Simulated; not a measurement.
**Single-point calculation of CH₆InNO (charge −1)**

CH₆InNO, charge −1, multiplicity 2, computed with UKS r2SCAN/def2-TZVP.

Some settings of this run were made unusual or wrong on purpose. The geometry was changed on purpose from one at this level: PBE0-D4/def2-TZVP.

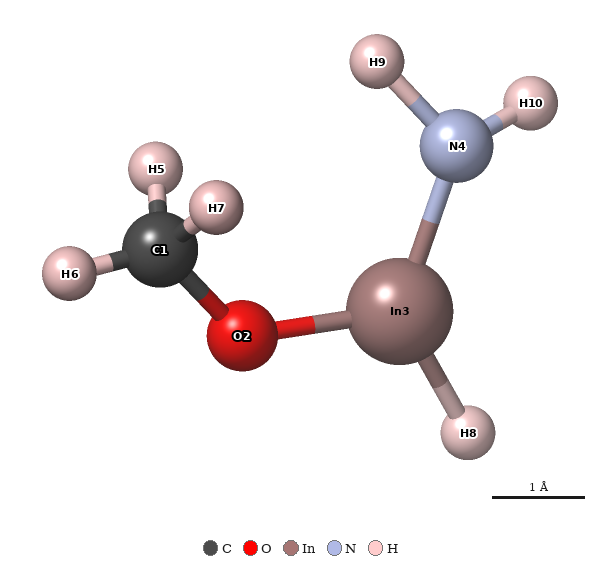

Fig. 1: The structure (ball-and-stick view, seen at a tilt; atoms are numbered from 1 in the order of the input). Sticks mark near contacts. Bond lengths as drawn: C–H 1.08 to 1.12 Å, C–O 1.50 Å, H–In 1.76 Å, H–N 1.10 to 1.30 Å, In–N 1.94 Å and In–O 1.82 Å.

The input:
```yaml
crystal:
  periodic: [false, false, false]
  atoms:
    - {symbol: C, position_ang: [-1.274538, -0.193562, 1.173786]}
    - {symbol: O, position_ang: [0.219074, -0.256445, 1.305128]}
    - {symbol: In, position_ang: [1.465519, 0.130125, 0.041589]}
    - {symbol: N, position_ang: [0.721014, 0.438860, -1.725389]}
    - {symbol: H, position_ang: [-1.485525, -0.928193, 0.353013]}
    - {symbol: H, position_ang: [-1.946691, -0.376610, 1.997182]}
    - {symbol: H, position_ang: [-1.497351, 0.729689, 0.609417]}
    - {symbol: H, position_ang: [3.142986, -0.077583, 0.544237]}
    - {symbol: H, position_ang: [-0.516761, 0.108654, -1.947317]}
    - {symbol: H, position_ang: [1.275183, 0.280328, -2.664423]}
basis:
  gaussian: {orbitals: def2-TZVP, final_grid: {core_spheres: 1, valence_spheres: 1, degree: 5}}
total_charge: -1
magnetization: {spin_polarized: true, initial_magnetization: 1}
hamiltonian: {xc: {name: r2SCAN}}
```

Hardware: 4 threads of AMD EPYC, 15 GiB of memory available, shared host.

Run as:
```bash
dft run in.yaml --threads 4 --pin off --events-out ev --progress --plain --max-ram 10444MiB
```

The program's output:
```
Functional definition: r2SCAN
  name "r2SCAN"
  cite "Furness, Kaplan, Ning, Perdew & Sun, J. Phys. Chem. Lett. 11, 8208 (2020) doi:10.1021/acs.jpclett.0c02405"
  cite "Furness, Kaplan, Ning, Perdew & Sun, J. Phys. Chem. Lett. 11, 9248 (2020) doi:10.1021/acs.jpclett.0c03077"
  parent r2scan
  parameter k0 = 0.174
  parameter k1 = 0.065
  parameter a1 = 4.9479
  exchange = r2scan_x(k0 = k0, k1 = k1, a1 = a1)
  correlation = r2scan_c
1138 factors; their error is unknown
mean field evaluation 1: about -9837.1060 eV, gradient 4.1e1 eV
mean field evaluation 2: about -9796.2254 eV, gradient 8.7e1 eV
mean field evaluation 4: about -9844.0359 eV, gradient 8.7e0 eV
mean field evaluation 8: about -9844.3730 eV, gradient 2.5e-1 eV
mean field evaluation 16: about -9824.6376 eV, gradient 9.0e-1 eV
mean field evaluation 32: about -9824.6482 eV, gradient 6.3e-4 eV
mean field -9824.64815549 eV, -361.0491603284 hartree, gradient 5.7e-5 eV, S^2 0.777051; 4 other end points of the search recorded, 0 dependent functions left out
reference -9824.64825508 eV, -361.0491639883 hartree; 25, 24 occupied and 154, 155 virtual orbitals, 1138 factors
Total energy: -9824.64825508 eV, -361.0491639883 hartree
```

Outcome:

| quantity | value |
| --- | --- |
| outcome | converged |
| total energy | −9824.6483 eV |
| ⟨S²⟩ | 0.777 |
| SCF solution under orbital rotations | stable |
| wall time | 2.4 s (CPU time 8.3 s) |
| peak memory | 0.4 GiB |

What went wrong:

A setting was made wrong on purpose: grid. The program still converged; that alone doesn't make its numbers results for the intended system.
